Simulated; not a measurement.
# Run report: AlIn$_{3}$N$_{4}$, geometry relaxation (part 1 of 2)

The run: geometry relaxation of AlIn$_{3}$N$_{4}$ (P-43m, 8 atoms in the cell). Method and program: DFT PBEsol, scalar-relativistic, plane waves, PAW, no spin polarisation.

The structure was made by swapping elements on the sites of another compound; it need not be a known phase. It belongs to a series of runs on one base structure; here: Ga -> In on all its sites, cell and atoms relaxed. Figures and captions count atoms from 1; the log counts them from 0 in places.

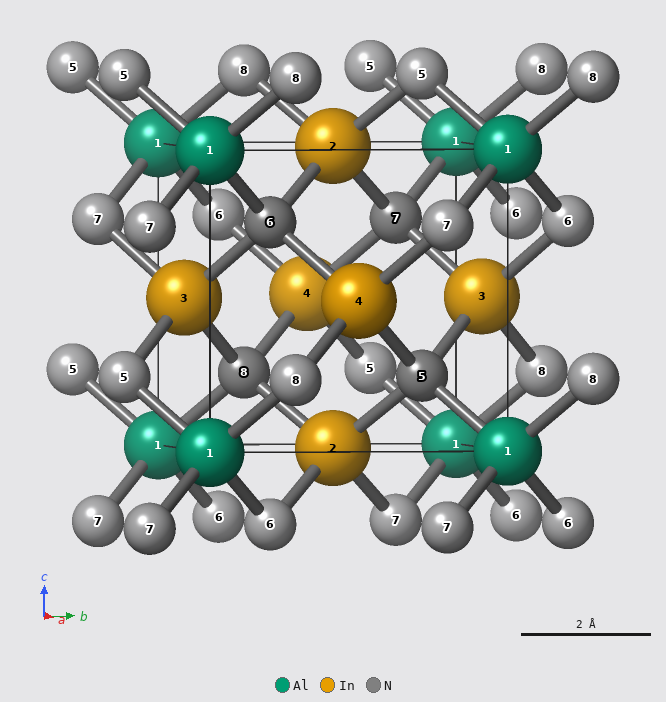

*The input geometry (ball-and-stick view of the cell of the calculation, seen at an oblique angle; neighbours outside the cell are drawn fainter; atoms are numbered from 1 in the order of the input). An atom can appear more than once, as a periodic image.*

### Input
```yaml
crystal:
  lattice:
    - [4.6871466748, 0.0, 0.0]
    - [0.0, 4.6871466748, 0.0]
    - [0.0, 0.0, 4.6871466748]
  atoms:
    - { symbol: Al, position: [0.0, 0.0, 0.0] }
    - { symbol: In, position: [0.5, 0.5, 0.0] }
    - { symbol: In, position: [0.5, 0.0, 0.5] }
    - { symbol: In, position: [0.0, 0.5, 0.5] }
    - { symbol: "N", position: [0.755030922, 0.755030922, 0.244969078] }
    - { symbol: "N", position: [0.755030922, 0.244969078, 0.755030922] }
    - { symbol: "N", position: [0.244969078, 0.755030922, 0.755030922] }
    - { symbol: "N", position: [0.244969078, 0.244969078, 0.244969078] }
basis:
  ecutwfc: 420
kpoints:
  mp_grid: { grid: [4, 4, 4] }
hamiltonian:
  xc: pbesol
scf:
  occupations: { method: gaussian, width: 0.1 }
output:
  forces: true
  stress: true
  eigenvalues: true
relax:
  adjacent_minimum: "off"
  f_tol: 0.05
  max_steps: 60
  cell: { stress_tol: 0.5 }
```

Launch command:
```bash
dft run input.yaml --threads 2 --pin off --max-ram 5120MiB --backend cpu --events-out ev --progress --plain --runs-dir out
```

### The program's output
```
Engine: dft, x86_64-unknown-linux-gnu
Pseudopotentials: kind: paw
Pseudopotential: Al, paw, valence charge 3, recommended cutoff 420 eV (normal), Al.paw
Pseudopotential: In, paw, valence charge 13, recommended cutoff 420 eV (normal), In.paw
Pseudopotential: N, paw, valence charge 5, recommended cutoff 420 eV (normal), N.paw
Functional definition: PBEsol
  exchange = pbesol_x
  correlation = pbesol_c
Crystal: 8 atoms, lattice volume = 102.974 Å³
Basis set: ecut = 420 eV, 2007 PW (Γ), exchange–correlation on 64×64×64 points (8 copies of the dense FFT grid, shifted against one another)
Bands: 39, of which v1, the nominal top of the filled ones, is band 31 counted from 1 (30 counted from 0)
Symmetry: 24 space group operations
Space group: P-43m (ITA 215), of the structure as read, at distance tolerance 4.7e-5 Å
k-points: 10 of 64 (time reversal used)
Non-local potential: Al, projectors of the file, l = 0: 2, l = 1: 2, l = 2: 1
Non-local potential: In, projectors of the file, l = 0: 2, l = 1: 2, l = 2: 2, l = 3: 2
Non-local potential: N, projectors of the file, l = 0: 2, l = 1: 2, l = 2: 1
PAW form: soft (Blöchl's): semilocal exchange-correlation on the pseudo side does not see the compensation charge
PAW frozen core: Al, regenerated for the run's functional, and the local potential with it (the file was generated under x = pbe(κ = 0.804, μ = 0.2195149727645171), c = pbe(β = 0.06672455060314922))
PAW frozen core: In, regenerated for the run's functional, and the local potential with it (the file was generated under x = pbe(κ = 0.804, μ = 0.2195149727645171), c = pbe(β = 0.06672455060314922))
PAW frozen core: N, regenerated for the run's functional, and the local potential with it (the file was generated under x = pbe(κ = 0.804, μ = 0.2195149727645171), c = pbe(β = 0.06672455060314922))
PAW one-centre angular grid: Al, 110 points (default); XC on 64 Gauss nodes
PAW one-centre angular grid: In, 590 points (default); XC on 64 Gauss nodes
PAW one-centre angular grid: N, 110 points (default); XC on 64 Gauss nodes
Initial density: superposition of atomic densities (neutral atoms: chi_scale 0, normalization atom), corrected by the library's trained network
Initial wavefunctions: pseudopotential atomic-orbital guess
Functional: x = pbesol(κ = 0.804, μ = 0.12345679012345678), c = pbesol(β = 0.046)
SCF iter   1: F=—  HF=-18616.062689 eV  |F-HF|=—  |Δ(HF+E_count)|=         —  Δρ=1.29e-2  dr2=1.77e-1  ethr=1.77e-3  ⟨swp⟩=6.8  Hψ=1653  notcnv=0
preconditioner: auto → Resta (q_TF=auto, 2.507 Å⁻¹)  ε∞=4.6  [insulator: Δε(μ)=0.559 eV  Ē_g=15.229 eV  σ=0.100 eV  W_gap=1.00  n_scr=26 (ndim 8)  ℏωp=28.8 eV  f_vac=0.000  D(μ)=0.00/eV (n_scr^D=0)  ε∞_Penn≈4.6]
SCF iter   2: F=—  HF=-18616.014614 eV  |F-HF|=—  |Δ(HF+E_count)|=   4.81e-2  Δρ=2.52e-3  dr2=5.17e-3  ethr=2.86e-4  ⟨swp⟩=2.0  Hψ=584  notcnv=0  defer=28
SCF iter   3: F=—  HF=-18616.013280 eV  |F-HF|=—  |Δ(HF+E_count)|=   1.33e-3  Δρ=1.03e-3  dr2=1.07e-3  ethr=8.33e-6  ⟨swp⟩=2.8  Hψ=690  notcnv=0  defer=28
SCF iter   4: F=—  HF=-18616.013021 eV  |F-HF|=—  |Δ(HF+E_count)|=   2.59e-4  Δρ=2.42e-4  dr2=6.43e-5  ethr=1.73e-6  ⟨swp⟩=2.9  Hψ=686  notcnv=0  defer=28
SCF iter   5: F=—  HF=-18616.013064 eV  |F-HF|=—  |Δ(HF+E_count)|=   4.34e-5  Δρ=6.03e-5  dr2=2.99e-6  ethr=1.04e-7  ⟨swp⟩=2.6  Hψ=665  notcnv=0  defer=28
SCF iter   6: F=-18616.013065 eV  HF=-18616.013065 eV  |F-HF|=1.86e-8  |Δ(HF+E_count)|=   1.14e-6  Δρ=6.78e-6  dr2=3.84e-8  ethr=1.61e-10  ⟨swp⟩=8.9  Hψ=1874  notcnv=0
SCF 1 converged in 6 iterations: F = -18616.013065 eV  dr2 = 3.84e-8
  greatest PAW one-centre occupation: 0.984 electrons in one spin orbital (limit 2), on the In atom at site 3 (counted from 0), in its partial waves of l = 2
relax step   1: F+E_penalty+E_count = -18616.01306515 eV  Δ(F+E_penalty+E_count) = +0.000e0 eV  max|allowed force component| = 1.590e0 eV/Å  Δτ_max = 0.0000 Å  P = +19.407 GPa  Ω = 102.974 Å³  (6 SCF iters, dr2 threshold 1.00e-7 eV, accepted)
Crystal: 8 atoms, lattice volume = 112.887 Å³
Basis set: ecut = 420 eV, 2205 PW (Γ), exchange–correlation on 64×64×64 points (8 copies of the dense FFT grid, shifted against one another)
Initial density: handed on by an earlier stage of this run
Initial wavefunctions: those handed on with the density
iter 1 solved again at ethr=9.27e-4 eV; its pass at ethr=3.10e-3 eV (dr2=5.75e-1 eV) is discarded
SCF iter   1: F=—  HF=-18617.274595 eV  |F-HF|=—  |Δ(HF+E_count)|=         —  Δρ=2.04e-2  dr2=5.76e-1  ethr=9.27e-4  ⟨swp⟩=1.0  Hψ=2218  notcnv=0
preconditioner: auto → Resta (q_TF=auto, 2.469 Å⁻¹)  ε∞=4.5  [insulator: Δε(μ)=0.356 eV  Ē_g=14.610 eV  σ=0.100 eV  W_gap=0.98  n_scr=26 (ndim 8)  ℏωp=27.5 eV  f_vac=0.002  D(μ)=0.04/eV (n_scr^D=0)  ε∞_Penn≈4.5]
SCF iter   2: F=—  HF=-18617.141492 eV  |F-HF|=—  |Δ(HF+E_count)|=   1.33e-1  Δρ=7.02e-3  dr2=8.30e-2  ethr=9.27e-4  ⟨swp⟩=2.0  Hψ=582  notcnv=0
SCF iter   3: F=—  HF=-18617.122806 eV  |F-HF|=—  |Δ(HF+E_count)|=   1.87e-2  Δρ=1.62e-3  dr2=2.68e-3  ethr=1.34e-4  ⟨swp⟩=2.1  Hψ=543  notcnv=0
SCF iter   4: F=—  HF=-18617.123078 eV  |F-HF|=—  |Δ(HF+E_count)|=   2.72e-4  Δρ=2.49e-4  dr2=6.46e-5  ethr=4.33e-6  ⟨swp⟩=2.2  Hψ=535  notcnv=0
SCF iter   5: F=—  HF=-18617.123212 eV  |F-HF|=—  |Δ(HF+E_count)|=   1.34e-4  Δρ=7.48e-5  dr2=7.47e-6  ethr=1.04e-7  ⟨swp⟩=2.0  Hψ=655  notcnv=0
SCF iter   6: F=-18617.123213 eV  HF=-18617.123213 eV  |F-HF|=2.80e-10  |Δ(HF+E_count)|=   1.58e-6  Δρ=1.25e-5  dr2=1.85e-7  ethr=1.29e-9  ⟨swp⟩=5.7  Hψ=1889  notcnv=0
SCF 2 converged in 6 iterations: F = -18617.123213 eV  dr2 = 1.85e-7
  greatest PAW one-centre occupation: 0.984 electrons in one spin orbital (limit 2), on the In atom at site 2 (counted from 0), in its partial waves of l = 2
relax step   2: F+E_penalty+E_count = -18617.12321323 eV  Δ(F+E_penalty+E_count) = -1.110e0 eV  max|allowed force component| = 3.988e-1 eV/Å  Δτ_max = 0.0899 Å  P = -0.713 GPa  Ω = 112.887 Å³  energy of the carried Pulay correction = -2.612e-2 eV  (6 SCF iters, dr2 threshold 8.00e-7 eV, accepted)
Crystal: 8 atoms, lattice volume = 111.858 Å³
Basis set: ecut = 420 eV, 2109 PW (Γ), exchange–correlation on 64×64×64 points (8 copies of the dense FFT grid, shifted against one another)
iter 1 solved again at ethr=4.91e-5 eV; its pass at ethr=3.10e-3 eV (dr2=3.05e-2 eV) is discarded
SCF iter   1: F=—  HF=-18617.188041 eV  |F-HF|=—  |Δ(HF+E_count)|=         —  Δρ=3.54e-3  dr2=3.15e-2  ethr=4.91e-5  ⟨swp⟩=1.0  Hψ=1787  notcnv=0
preconditioner: auto → Resta (q_TF=auto, 2.473 Å⁻¹)  ε∞=4.6  [insulator: Δε(μ)=0.533 eV  Ē_g=14.632 eV  σ=0.100 eV  W_gap=1.00  n_scr=26 (ndim 8)  ℏωp=27.6 eV  f_vac=0.000  D(μ)=0.00/eV (n_scr^D=0)  ε∞_Penn≈4.6]
SCF iter   2: F=—  HF=-18617.180184 eV  |F-HF|=—  |Δ(HF+E_count)|=   7.86e-3  Δρ=1.88e-3  dr2=8.98e-3  ethr=4.91e-5  ⟨swp⟩=1.8  Hψ=409  notcnv=0
SCF iter   3: F=—  HF=-18617.177560 eV  |F-HF|=—  |Δ(HF+E_count)|=   2.62e-3  Δρ=1.51e-4  dr2=1.76e-5  ethr=1.45e-5  ⟨swp⟩=2.0  Hψ=510  notcnv=0
SCF iter   4: F=—  HF=-18617.177543 eV  |F-HF|=—  |Δ(HF+E_count)|=   1.70e-5  Δρ=3.90e-5  dr2=2.69e-6  ethr=2.84e-8  ⟨swp⟩=2.2  Hψ=658  notcnv=0
iter 5 did not close the SCF: its close was put off for the readings that it lacked (scf_convergence_deferred on its scf_iter line)
SCF iter   5: F=-18617.177542 eV  HF=-18617.177542 eV  |F-HF|=2.59e-8  |Δ(HF+E_count)|=   4.57e-7  Δρ=8.37e-6  dr2=1.31e-7  ethr=4.33e-9  ⟨swp⟩=2.1  Hψ=526  notcnv=0
SCF iter   6: F=-18617.177542 eV  HF=-18617.177542 eV  |F-HF|=3.59e-9  |Δ(HF+E_count)|=   9.55e-9  Δρ=2.67e-6  dr2=9.45e-9  ethr=2.11e-10  ⟨swp⟩=3.7  Hψ=1398  notcnv=0
SCF 3 converged in 6 iterations: F = -18617.177542 eV  dr2 = 9.45e-9
relax step   3: F+E_penalty+E_count = -18617.17754217 eV  Δ(F+E_penalty+E_count) = -5.433e-2 eV  max|allowed force component| = 6.591e-2 eV/Å  Δτ_max = 0.0407 Å  P = +0.368 GPa  Ω = 111.858 Å³  energy of the carried Pulay correction = -2.352e-2 eV  (6 SCF iters, dr2 threshold 8.00e-7 eV, accepted)
Crystal: 8 atoms, lattice volume = 112.130 Å³
iter 1 solved again at ethr=1.34e-6 eV; its pass at ethr=3.10e-3 eV (dr2=8.29e-4 eV) is discarded
SCF iter   1: F=—  HF=-18617.178707 eV  |F-HF|=—  |Δ(HF+E_count)|=         —  Δρ=6.06e-4  dr2=9.02e-4  ethr=1.34e-6  ⟨swp⟩=3.0  Hψ=1739  notcnv=0
preconditioner: auto → Resta (q_TF=auto, 2.472 Å⁻¹)  ε∞=4.6  [insulator: Δε(μ)=0.513 eV  Ē_g=14.636 eV  σ=0.100 eV  W_gap=1.00  n_scr=26 (ndim 8)  ℏωp=27.6 eV  f_vac=0.000  D(μ)=0.00/eV (n_scr^D=0)  ε∞_Penn≈4.6]
SCF iter   2: F=—  HF=-18617.178488 eV  |F-HF|=—  |Δ(HF+E_count)|=   2.20e-4  Δρ=3.20e-4  dr2=2.60e-4  ethr=1.34e-6  ⟨swp⟩=1.5  Hψ=400  notcnv=0
SCF iter   3: F=—  HF=-18617.178420 eV  |F-HF|=—  |Δ(HF+E_count)|=   6.81e-5  Δρ=3.23e-5  dr2=1.17e-6  ethr=4.20e-7  ⟨swp⟩=2.0  Hψ=510  notcnv=0
iter 4 did not close the SCF: its close was put off for the readings that it lacked (scf_convergence_deferred on its scf_iter line)
SCF iter   4: F=-18617.178419 eV  HF=-18617.178419 eV  |F-HF|=9.95e-8  |Δ(HF+E_count)|=   4.32e-8  Δρ=8.94e-6  dr2=1.70e-7  ethr=1.89e-9  ⟨swp⟩=2.0  Hψ=527  notcnv=0
iter 5 did not close the SCF: its close was put off for the readings that it lacked (scf_convergence_deferred on its scf_iter line)
SCF iter   5: F=-18617.178419 eV  HF=-18617.178419 eV  |F-HF|=2.63e-9  |Δ(HF+E_count)|=   2.62e-8  Δρ=2.07e-6  dr2=8.61e-9  ethr=2.74e-10  ⟨swp⟩=2.0  Hψ=510  notcnv=0
SCF iter   6: F=-18617.178419 eV  HF=-18617.178419 eV  |F-HF|=5.46e-11  |Δ(HF+E_count)|=  1.60e-10  Δρ=5.59e-7  dr2=2.61e-10  ethr=1.39e-11  ⟨swp⟩=2.4  Hψ=1208  notcnv=0
SCF 4 converged in 6 iterations: F = -18617.178419 eV  dr2 = 2.61e-10
relax step   4: F+E_penalty+E_count = -18617.17841945 eV  Δ(F+E_penalty+E_count) = -8.773e-4 eV  max|allowed force component| = 6.244e-3 eV/Å  Δτ_max = 0.0059 Å  P = +0.010 GPa  Ω = 112.130 Å³  energy of the carried Pulay correction = -2.422e-2 eV  (6 SCF iters, dr2 threshold 2.71e-7 eV, accepted)
Basis set: ecut = 420 eV, 2109 PW (Γ), exchange–correlation on 72×72×72 points (8 copies of the dense FFT grid, shifted against one another)
Initial wavefunctions: pseudopotential atomic-orbital guess (no wavefunctions were taken with the density)
iter 1 solved again at ethr=1.92e-7 eV; its pass at ethr=3.10e-3 eV (dr2=1.19e-4 eV) is discarded
SCF iter   1: F=—  HF=-18617.213351 eV  |F-HF|=—  |Δ(HF+E_count)|=         —  Δρ=5.37e-4  dr2=5.76e-5  ethr=1.92e-7  ⟨swp⟩=3.1  Hψ=2623  notcnv=0
preconditioner: auto → Resta (q_TF=auto, 2.472 Å⁻¹)  ε∞=4.6  [insulator: Δε(μ)=0.521 eV  Ē_g=14.634 eV  σ=0.100 eV  W_gap=1.00  n_scr=26 (ndim 8)  ℏωp=27.6 eV  f_vac=0.000  D(μ)=0.00/eV (n_scr^D=0)  ε∞_Penn≈4.6]
SCF iter   2: F=—  HF=-18617.213387 eV  |F-HF|=—  |Δ(HF+E_count)|=   3.54e-5  Δρ=2.62e-4  dr2=9.56e-6  ethr=9.29e-8  ⟨swp⟩=2.0  Hψ=502  notcnv=0
SCF iter   3: F=—  HF=-18617.213414 eV  |F-HF|=—  |Δ(HF+E_count)|=   2.74e-5  Δρ=4.21e-5  dr2=3.62e-7  ethr=1.54e-8  ⟨swp⟩=2.0  Hψ=565  notcnv=0
SCF iter   4: F=—  HF=-18617.213418 eV  |F-HF|=—  |Δ(HF+E_count)|=   3.35e-6  Δρ=1.51e-6  dr2=1.71e-9  ethr=5.85e-10  ⟨swp⟩=2.0  Hψ=510  notcnv=0
iter 5 did not close the SCF: its close was put off for the readings that it lacked (scf_convergence_deferred on its scf_iter line)
SCF iter   5: F=-18617.213418 eV  HF=-18617.213418 eV  |F-HF|=1.82e-11  |Δ(HF+E_count)|=  7.28e-12  Δρ=4.67e-7  dr2=1.93e-10  ethr=2.75e-12  ⟨swp⟩=2.1  Hψ=637  notcnv=0
SCF iter   6: F=-18617.213418 eV  HF=-18617.213418 eV  |F-HF|=1.09e-11  |Δ(HF+E_count)|=  2.55e-11  Δρ=1.65e-7  dr2=2.87e-11  ethr=1.00e-12  ⟨swp⟩=2.6  Hψ=932  notcnv=0
SCF 5 converged in 6 iterations: F = -18617.213418 eV  dr2 = 2.87e-11
relax step   5: F+E_penalty+E_count = -18617.21341753 eV  Δ(F+E_penalty+E_count) = -3.500e-2 eV  max|allowed force component| = 5.873e-3 eV/Å  Δτ_max = 0.0000 Å  P = +0.411 GPa  Ω = 112.130 Å³  stress off target by 4.11e-1 GPa  SCF on the basis re-selected at this cell (its energy is not comparable with the rows above)  (6 SCF iters)
```

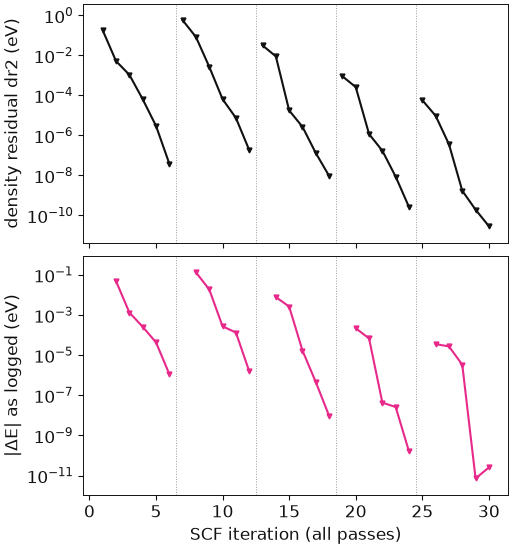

*Convergence of the self-consistent field: density residual dr2 and size of the energy change against the SCF iteration. The dotted lines part the SCF passes of the relaxation: geometry steps, rejected trials and re-solves on a re-selected basis.*

The 5 passes take 6 iterations each, 30 in all.

Cost: the PBEsol cell relaxation behind this (8 atoms in its input) took 6.9 s of wall time on 2 threads of virtual AMD Turin (Zen 5), with a peak memory of 0.43 GiB. The host was shared, so the time is rough. The program was a development build.
